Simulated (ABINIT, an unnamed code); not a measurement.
## CdCl2 (P-4m2): one start, several treatments of the self-energy

Aim: compare treatments of exchange, screening and correlation for the gap of CdCl2 (P-4m2).

Main program and level: ABINIT 10.8.3; LDA and many-body steps on it, plane waves.

### Step 1. Starting point

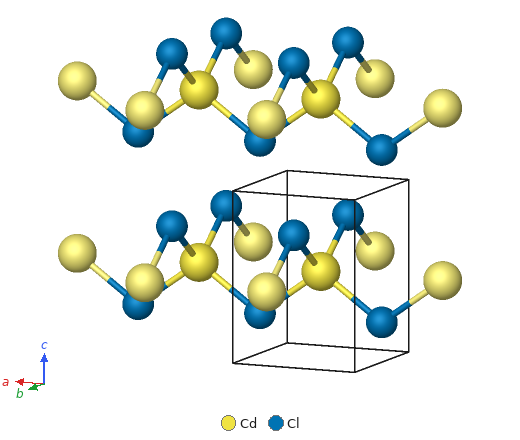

The cell as given, from a free direction (cadmium yellow, chlorine blue). 2×1×2 cells are drawn. Some periodic images of atoms are drawn too.

The cell and positions are those that the Materials Project relaxed with its own functionals (PBE, PBE+U or r2SCAN), kept fixed.

### Step 2. Empty states on the mesh, 2×2×2 mesh, 177 bands

This step: ABINIT 10.8.3; DFT, LDA, plane waves, norm-conserving pseudopotentials.

The sums over transitions need many empty states on a uniform mesh; this step solves for them.

File run.abi:

```
acell 3*1.0 Angstrom
rprim 
  4.077075690000 0.000000000000 0.000000000000
  0.000000000000 4.077075690000 0.000000000000
  0.000000000000 0.000000000000 5.346555530000
ntypat 2
znucl 48 17
natom 3
typat 1 2 2
xred 
  0.500000000000 0.500000000000 0.500000000000
  0.000000000000 0.500000000000 0.231148640000
  0.500000000000 0.000000000000 0.768851360000
pp_dirpath "pseudos"
pseudos "Cd.upf, Cl.upf"
ecut 47
ngkpt 2 2 2
nshiftk 1
shiftk 0 0 0
kptopt 1
chksymbreak 0
iscf -2
irdden 1
istwfk *1
nband 177
nbdbuf 16
tolwfr 1e-09
nstep 60
prtvol 0
indata_prefix "in"
outdata_prefix "out"
tmpdata_prefix "tmp"
```

Command:

```
> OMP_NUM_THREADS=1 mpirun -n 4 abinit run.abi > log
```

Numbers of over 12 decimals in the logs are rounded to 6 here.

What it wrote:

```text
.Version 10.8.3 of ABINIT. v10.8.2 released Aug 2026.

 Symmetries : space group P-4 m 2 (#115); Bravais tP (primitive tetrag.)
[... echo of the input left out ...]
== DATASET  1 ==================================================================
-   mpi_nproc: 4, omp_nthreads: 1 (-1 if OMP is not activated)

--- !DatasetInfo
iteration_state: {dtset: 1, }
dimensions: {natom: 3, nkpt: 6, mband: 177, nsppol: 1, nspinor: 1, nspden: 1, mpw: 9248, }
cutoff_energies: {ecut:  47.0, pawecutdg:  -1.0, }
[...]
2.83637    2.84021    2.84021    2.86190    2.91063    2.93832    2.93832    2.95758
   2.95758    3.00363    3.01250    3.02454    3.03115    3.03128    3.03221    3.08254
   3.11310
 prteigrs : prtvol=0 or 1, do not print more k-points.

== END DATASET(S) ==============================================================
================================================================================

 -outvars: echo values of variables after computation  --------
            nband         177
             nkpt           6
          spgroup         115
 [... the other variables as echoed above ...]

 Calculation completed.
```

Elapsed: 3.1 min, on 4 MPI ranks of Intel Xeon Platinum 8488C (Sapphire Rapids), shared host; peak memory 0.53 GiB.

Numbers from this step:

| Item | Value |
| --- | --- |
| gap | 2.710 eV |
| k of the valence top | 0, 0, 0 |
| k of the conduction bottom | 0, 0, 0 |
| least direct gap | 2.710 eV |
| k points computed | 6 |
| lowest point of the top converged band, above the valence top | 74.8027 eV |

On this mesh the gap is 2.710 eV.

The density comes from a self-consistent run that is not shown.

### Step 3. Screening, 2×2×2 mesh, 75 bands, screening to 114.3 eV

The RPA dielectric matrix is built and inverted for each q.

This step: RPA screening on LDA, plane waves, norm-conserving pseudopotentials.

Changes to run.abi since step 2:

```diff
@@ -21,10 +21,11 @@
 chksymbreak 0
-iscf -2
-irdden 1
 istwfk *1
-nband 177
-nbdbuf 16
-tolwfr 1e-09
-nstep 60
-prtvol 0
+occopt 1
+irdwfk 1
+optdriver 3
+nband 75
+ecuteps 4.2
+inclvkb 2
+awtr 1
+symchi 1
 indata_prefix "in"
```

What it wrote:

```text
.Version 10.8.3 of ABINIT. v10.8.2 released Aug 2026.

 Symmetries : space group P-4 m 2 (#115); Bravais tP (primitive tetrag.)
[... echo of the input left out ...]
== DATASET  1 ==================================================================
-   mpi_nproc: 4, omp_nthreads: 1 (-1 if OMP is not activated)

--- !DatasetInfo
iteration_state: {dtset: 1, }
dimensions: {natom: 3, nkpt: 6, mband: 75, nsppol: 1, nspinor: 1, nspden: 1, mpw: 9248, }
cutoff_energies: {ecut:  47.0, pawecutdg:  -1.0, }
electrons: {nelect:   3.40000000E+01, charge:   0.00000000E+00, occopt:   1.00000000E+00, tsmear:   1.00000000E-02, }

 SCREENING: Calculation of the susceptibility and dielectric matrices

 Based on a program developped by R.W. Godby, V. Olevano, G. Onida, and L. Reining.
 Incorporated in ABINIT by V. Olevano, G.-M. Rignanese, and M. Torrent.
.Using double precision arithmetic ; gwpc =  8

[... cell and pseudopotentials left out ...]
--------------------------------------------------------------------------------

 ==== K-mesh for the wavefunctions ====
 Number of points in the irreducible wedge :     6
[... list of points left out ...]
 Together with  8 symmetry operations and time-reversal symmetry
 yields     8 points in the full Brillouin Zone.

 ==== Q-mesh for the screening function ====
 Number of points in the irreducible wedge :     6
[... list of points left out ...]
 Together with  8 symmetry operations and time-reversal symmetry
 yields     8 points in the full Brillouin Zone.

 setmesh: FFT mesh size selected  =    32x   32x   45
          total number of points  =        46080

 vcoul_init : cutoff-mode = AUXILIARY_FUNCTION
 q-points for optical limit:   1
     1)      0.000010    0.000020    0.000030

- screening: taking advantage of time-reversal symmetry
- Maximum band index for partially occupied states nbvw = 17
- Remaining bands to be divided among processors   nbcw = 58
- Number of bands treated by each node ~14

 Number of electrons calculated from density =   34.0000; Expected =   34.0000
 average of density, n =  0.056691
 r_s =    1.6149
 omega_plasma =   22.9674 [eV]

 calculating chi0 at frequencies [eV] :
  1    0.000000E+00    0.000000E+00
  2    0.000000E+00    2.296735E+01

--------------------------------------------------------------------------------
  q-point number  1        q = ( 0.000000, 0.000000, 0.000000) [r.l.u.]
--------------------------------------------------------------------------------
[... chi0 elements left out ...]
 For q-point:  0.000010 0.000020 0.000030
  dielectric constant =   3.9758
  dielectric constant without local fields =   4.6525

  Average fulfillment of the sum rule on Im[epsilon] for q-point    1 :     42.98  [%]
[... wings left out ...]
  q-point number  2        q = ( 0.500000, 0.000000, 0.000000) [r.l.u.]
--------------------------------------------------------------------------------
[... chi0 elements left out ...]
  Average fulfillment of the sum rule on Im[epsilon] for q-point    2 :     49.23  [%]

 [... 4 further q-points ...]
```

It took 19 s on 4 MPI ranks; peak memory 1.1 GiB; 75 s of CPU time.

This step gave:

```yaml
eps_infinity_with_local_fields_on_this_mesh_along_the_program_s_q_direction: 3.976
the_same_without_local_fields: 4.652
plasma_frequency: 22.97 eV
plane_waves_in_the_screening_matrix: 245
```

Local fields lower ε∞ by 15 %. On a Γ-centred mesh this coarse the value itself is usually too large, while a short band sum pulls it down.

### Step 4. G0W0, Godby-Needs plasmon pole

The self-energy is evaluated for the states that the input lists, and the levels follow from it, in one-shot runs by the linearised quasiparticle equation.

This step: G0W0 on LDA, plane waves, norm-conserving pseudopotentials.

Changes to run.abi since step 3:

```diff
@@ -24,8 +24,15 @@
 irdwfk 1
-optdriver 3
+optdriver 4
 nband 75
+gwcalctyp 0
+ecutsigx 47
+symsigma 1
+nkptgw 1
+kptgw 
+  0.0000000000 0.0000000000 0.0000000000
+bdgw 
+  16 19
 ecuteps 4.2
-inclvkb 2
-awtr 1
-symchi 1
+irdscr 1
+ppmodel 1
 indata_prefix "in"
```

What it wrote:

```text
.Version 10.8.3 of ABINIT. v10.8.2 released Aug 2026.

 Symmetries : space group P-4 m 2 (#115); Bravais tP (primitive tetrag.)
[... echo of the input left out ...]
== DATASET  1 ==================================================================
-   mpi_nproc: 4, omp_nthreads: 1 (-1 if OMP is not activated)

--- !DatasetInfo
iteration_state: {dtset: 1, }
dimensions: {natom: 3, nkpt: 6, mband: 75, nsppol: 1, nspinor: 1, nspden: 1, mpw: 9248, }
cutoff_energies: {ecut:  47.0, pawecutdg:  -1.0, }
electrons: {nelect:   3.40000000E+01, charge:   0.00000000E+00, occopt:   1.00000000E+00, tsmear:   1.00000000E-02, }

 SIGMA: Calculation of the GW corrections

 Based on a program developped by R.W. Godby, V. Olevano, G. Onida, and L. Reining.
 Incorporated in ABINIT by V. Olevano, G.-M. Rignanese, and M. Torrent.
.Using double precision arithmetic ; gwpc =  8

[... cell and pseudopotentials left out ...]
--------------------------------------------------------------------------------

 ==== K-mesh for the wavefunctions ====
 Number of points in the irreducible wedge :     6
[... list of points left out ...]
 Together with  8 symmetry operations and time-reversal symmetry
 yields     8 points in the full Brillouin Zone.

 ==== Q-mesh for screening function ====
 Number of points in the irreducible wedge :     6
[... list of points left out ...]
 Together with  8 symmetry operations and time-reversal symmetry
 yields     8 points in the full Brillouin Zone.

 vcoul_init : cutoff-mode = AUXILIARY_FUNCTION
 q-points for optical limit:   1
     1)      0.000010    0.000020    0.000030
 setmesh: FFT mesh size selected  =    48x   48x   64
          total number of points  =       147456

 Number of electrons calculated from density =   34.0000; Expected =   34.0000
 average of density, n =  0.056691
 r_s =    1.6149
 omega_plasma =   22.9674 [eV]

 === KS Band Gaps ===
  >>>> For spin  1
   Minimum direct gap =   2.7104 [eV], located at k-point      :   0.0000  0.0000  0.0000
   Fundamental gap    =   2.7104 [eV], Top of valence bands at :   0.0000  0.0000  0.0000
                                       Bottom of conduction at :   0.0000  0.0000  0.0000
 SIGMA fundamental parameters:
 PLASMON POLE MODEL  1
 number of plane-waves for SigmaX                 9227
 number of plane-waves for SigmaC and W            245
 number of plane-waves for wavefunctions          9227
 number of bands                                    75
 number of independent spin polarizations            1
 number of spinorial components                      1
 number of k-points in IBZ                           6
 number of q-points in IBZ                           6
 number of symmetry operations                       8
 number of k-points in BZ                            8
 number of q-points in BZ                            8
 number of frequencies for dSigma/dE                 9
 frequency step for dSigma/dE [eV]                0.25
 number of omega for Sigma on real axis              0
 max omega for Sigma on real axis  [eV]           0.00
 zcut for avoiding poles [eV]                     0.10

 EPSILON^-1 parameters (SCR file):
 dimension of the eps^-1 matrix on file            245
 dimension of the eps^-1 matrix used               245
 number of plane-waves for wavefunctions          9227
 number of bands                                    75
 number of q-points in IBZ                           6
 number of frequencies                               2
 number of real frequencies                          1
 number of imag frequencies                          1

 matrix elements of self-energy operator (all in [eV])

 Perturbative Calculation

--- !SelfEnergy_ee
iteration_state: {dtset: 1, }
kpoint     : [   0.000,    0.000,    0.000, ]
spin       : 1
KS_gap     :    2.710
QP_gap     :    5.161
Delta_QP_KS:    2.450
data: !SigmaeeData |
     Band     E0 <VxcDFT>   SigX SigC(E0)      Z dSigC/dE  Sig(E)    E-E0       E
       16   0.014 -15.402 -19.711   3.060   0.790  -0.266 -16.388  -0.987  -0.973
       17   0.014 -15.402 -19.711   3.060   0.790  -0.266 -16.388  -0.987  -0.973
       18   2.724 -11.106  -6.430  -2.913   0.830  -0.204  -9.642   1.464   4.188
       19   5.755  -9.237  -4.508  -3.152   0.840  -0.190  -7.912   1.324   7.079

== END DATASET(S) ==============================================================
================================================================================

 -outvars: echo values of variables after computation  --------
           etotal      0.0000000000E+00
            nband          75
             nkpt           6
          spgroup         115
 [... the other variables as echoed above ...]

 Calculation completed.
```

Elapsed: 4.2 s, on 4 MPI ranks; peak memory 0.73 GiB; 16 s of CPU time.

This step gave:

| Quantity | Value |
| --- | --- |
| G0W0 gap on the points computed | 5.161 eV |
| starting gap on the mesh | 2.710 eV |
| k of the valence top | 0, 0, 0 |
| k of the conduction bottom | 0, 0, 0 |
| Z at the valence top | 0.79 |
| Z at the conduction bottom | 0.83 |
| least direct G0W0 gap on the computed points | 5.161 eV |

The gap on the mesh goes from 2.71 eV to 5.16 eV, a correction of +2.45 eV.

### Step 5. G0W0, Engel-Farid plasmon pole

Changes to run.abi since step 4:

```diff
@@ -36,3 +36,3 @@
 irdscr 1
-ppmodel 1
+ppmodel 4
 indata_prefix "in"
```

What it wrote:

```text
.Version 10.8.3 of ABINIT. v10.8.2 released Aug 2026.

 Symmetries : space group P-4 m 2 (#115); Bravais tP (primitive tetrag.)
[... echo of the input left out ...]
== DATASET  1 ==================================================================
-   mpi_nproc: 4, omp_nthreads: 1 (-1 if OMP is not activated)

--- !DatasetInfo
iteration_state: {dtset: 1, }
dimensions: {natom: 3, nkpt: 6, mband: 75, nsppol: 1, nspinor: 1, nspden: 1, mpw: 9248, }
cutoff_energies: {ecut:  47.0, pawecutdg:  -1.0, }
electrons: {nelect:   3.40000000E+01, charge:   0.00000000E+00, occopt:   1.00000000E+00, tsmear:   1.00000000E-02, }

 SIGMA: Calculation of the GW corrections

 Based on a program developped by R.W. Godby, V. Olevano, G. Onida, and L. Reining.
 Incorporated in ABINIT by V. Olevano, G.-M. Rignanese, and M. Torrent.
.Using double precision arithmetic ; gwpc =  8

[... cell and pseudopotentials left out ...]
--------------------------------------------------------------------------------

 ==== K-mesh for the wavefunctions ====
 Number of points in the irreducible wedge :     6
[... list of points left out ...]
 Together with  8 symmetry operations and time-reversal symmetry
 yields     8 points in the full Brillouin Zone.

 ==== Q-mesh for screening function ====
 Number of points in the irreducible wedge :     6
[... list of points left out ...]
 Together with  8 symmetry operations and time-reversal symmetry
 yields     8 points in the full Brillouin Zone.

 vcoul_init : cutoff-mode = AUXILIARY_FUNCTION
 q-points for optical limit:   1
     1)      0.000010    0.000020    0.000030
 setmesh: FFT mesh size selected  =    48x   48x   64
          total number of points  =       147456

 Number of electrons calculated from density =   34.0000; Expected =   34.0000
[...]
number of k-points in IBZ                           6
 number of q-points in IBZ                           6
 number of symmetry operations                       8
 number of k-points in BZ                            8
 number of q-points in BZ                            8
 number of frequencies for dSigma/dE                 9
 frequency step for dSigma/dE [eV]                0.25
 number of omega for Sigma on real axis              0
 max omega for Sigma on real axis  [eV]           0.00
 zcut for avoiding poles [eV]                     0.10

 EPSILON^-1 parameters (SCR file):
 dimension of the eps^-1 matrix on file            245
 dimension of the eps^-1 matrix used               245
 number of plane-waves for wavefunctions          9227
 number of bands                                    75
 number of q-points in IBZ                           6
 number of frequencies                               2
 number of real frequencies                          1
 number of imag frequencies                          1

 matrix elements of self-energy operator (all in [eV])

 Perturbative Calculation

--- !SelfEnergy_ee
iteration_state: {dtset: 1, }
kpoint     : [   0.000,    0.000,    0.000, ]
spin       : 1
KS_gap     :    2.710
QP_gap     :    5.168
Delta_QP_KS:    2.458
data: !SigmaeeData |
     Band     E0 <VxcDFT>   SigX SigC(E0)      Z dSigC/dE  Sig(E)    E-E0       E
       16   0.014 -15.402 -19.711   2.934   0.799  -0.252 -16.500  -1.099  -1.085
       17   0.014 -15.402 -19.711   2.934   0.799  -0.252 -16.500  -1.099  -1.085
       18   2.724 -11.106  -6.430  -3.056   0.839  -0.191  -9.746   1.359   4.084
       19   5.755  -9.237  -4.508  -3.219   0.849  -0.178  -7.955   1.281   7.036

== END DATASET(S) ==============================================================
================================================================================

 -outvars: echo values of variables after computation  --------
           etotal      0.0000000000E+00
            nband          75
             nkpt           6
          spgroup         115
 [... the other variables as echoed above ...]

 Calculation completed.
```

Wall time 3.8 s (4 MPI ranks); peak memory 0.7 GiB.

Numbers from this step:

```
G0W0 gap on the points computed              : 5.169 eV
starting gap on the mesh                     : 2.710 eV
k of the valence top                         : 0, 0, 0
k of the conduction bottom                   : 0, 0, 0
Z at the valence top                         : 0.799
Z at the conduction bottom                   : 0.839
least direct G0W0 gap on the computed points : 5.169 eV
```

Against G0W0 in ABINIT (2×2×2 mesh, 75 bands, screening to 114.3 eV, Godby-Needs plasmon pole), the gap moves by +0.008 eV.

### Step 6. G0W0, von der Linden-Horsch plasmon pole

Changes to run.abi since step 5:

```diff
@@ -36,3 +36,3 @@
 irdscr 1
-ppmodel 4
+ppmodel 3
 indata_prefix "in"
```

What it wrote:

```text
.Version 10.8.3 of ABINIT. v10.8.2 released Aug 2026.

 Symmetries : space group P-4 m 2 (#115); Bravais tP (primitive tetrag.)
[... echo of the input left out ...]
== DATASET  1 ==================================================================
-   mpi_nproc: 4, omp_nthreads: 1 (-1 if OMP is not activated)

--- !DatasetInfo
iteration_state: {dtset: 1, }
dimensions: {natom: 3, nkpt: 6, mband: 75, nsppol: 1, nspinor: 1, nspden: 1, mpw: 9248, }
cutoff_energies: {ecut:  47.0, pawecutdg:  -1.0, }
[...]
17   0.014 -15.402 -19.711   2.842   0.856  -0.168 -16.658  -1.256  -1.242
       18   2.724 -11.106  -6.430  -3.184   0.887  -0.127  -9.783   1.323   4.047
       19   5.755  -9.237  -4.508  -3.386   0.898  -0.113  -8.031   1.206   6.961

== END DATASET(S) ==============================================================
================================================================================

 -outvars: echo values of variables after computation  --------
           etotal      0.0000000000E+00
            nband          75
             nkpt           6
          spgroup         115
 [... the other variables as echoed above ...]

 Calculation completed.
```

Elapsed: 3.9 s, on 4 MPI ranks; peak memory 0.69 GiB.

This step gave:

- G0W0 gap on the points computed: 5.289 eV
- starting gap on the mesh: 2.710 eV
- k of the valence top: 0, 0, 0
- k of the conduction bottom: 0, 0, 0
- least direct G0W0 gap on the computed points: 5.289 eV

Against G0W0 in ABINIT (2×2×2 mesh, 75 bands, screening to 114.3 eV, Godby-Needs plasmon pole), the gap moves by +0.128 eV.

### Step 7. One-shot COHSEX

This step: one-shot COHSEX on LDA, plane waves, norm-conserving pseudopotentials.

Changes to run.abi since step 6:

```diff
@@ -26,3 +26,3 @@
 nband 75
-gwcalctyp 0
+gwcalctyp 7
 ecutsigx 47
@@ -36,3 +36,2 @@
 irdscr 1
-ppmodel 3
 indata_prefix "in"
```

What it wrote:

```text
.Version 10.8.3 of ABINIT. v10.8.2 released Aug 2026.

 Symmetries : space group P-4 m 2 (#115); Bravais tP (primitive tetrag.)
[... echo of the input left out ...]
== DATASET  1 ==================================================================
-   mpi_nproc: 4, omp_nthreads: 1 (-1 if OMP is not activated)

--- !DatasetInfo
iteration_state: {dtset: 1, }
dimensions: {natom: 3, nkpt: 6, mband: 75, nsppol: 1, nspinor: 1, nspden: 1, mpw: 9248, }
cutoff_energies: {ecut:  47.0, pawecutdg:  -1.0, }
[...]
17   0.014 -15.402 -19.711   1.087   1.000   0.000 -18.624  -3.222  -3.208
       18   2.724 -11.106  -6.430  -4.295   1.000   0.000 -10.725   0.381   3.105
       19   5.755  -9.237  -4.508  -4.312   1.000   0.000  -8.820   0.417   6.172

== END DATASET(S) ==============================================================
================================================================================

 -outvars: echo values of variables after computation  --------
           etotal      0.0000000000E+00
            nband          75
             nkpt           6
          spgroup         115
 [... the other variables as echoed above ...]

 Calculation completed.
```

Run time: 2.7 s. Hardware: 4 MPI ranks; peak memory 0.21 GiB.

Numbers from this step:

```
quasiparticle gap on the points computed              : 6.313 eV
starting gap on the mesh                              : 2.710 eV
k of the valence top                                  : 0, 0, 0
k of the conduction bottom                            : 0, 0, 0
least direct quasiparticle gap on the computed points : 6.313 eV
```

Against G0W0 in ABINIT (2×2×2 mesh, 75 bands, screening to 114.3 eV, Godby-Needs plasmon pole), the gap moves by +1.152 eV.

(Part 1 of 2 ends here.)

[Paths, hosts, dates, memory and timing lines, banners, echoed tables and standing remarks are left out of the program output.]

[Logs are printed without paths, hosts, clocks, repeated set-up lines and the standing remarks that a program may print on its own settings, such as how far it seeks lower states.]

[Runs of the session that timed out or met a known fault of the program may be left out.]

[Hosts, paths, dates, database ids (printed as entryN), source tags and the programs' standing remarks are cut or masked in the printed files.]

[G0W0 gaps are taken among the corrected bands and points alone; a level outside them can change the order at an edge.]

[Where the unnamed code stands beside ABINIT at settings called matched, ABINIT's density can come from a denser mesh and the files from another edition; pairs whose starting gaps differed by over 0.03 eV were left out, so agreement reads better than it is.]
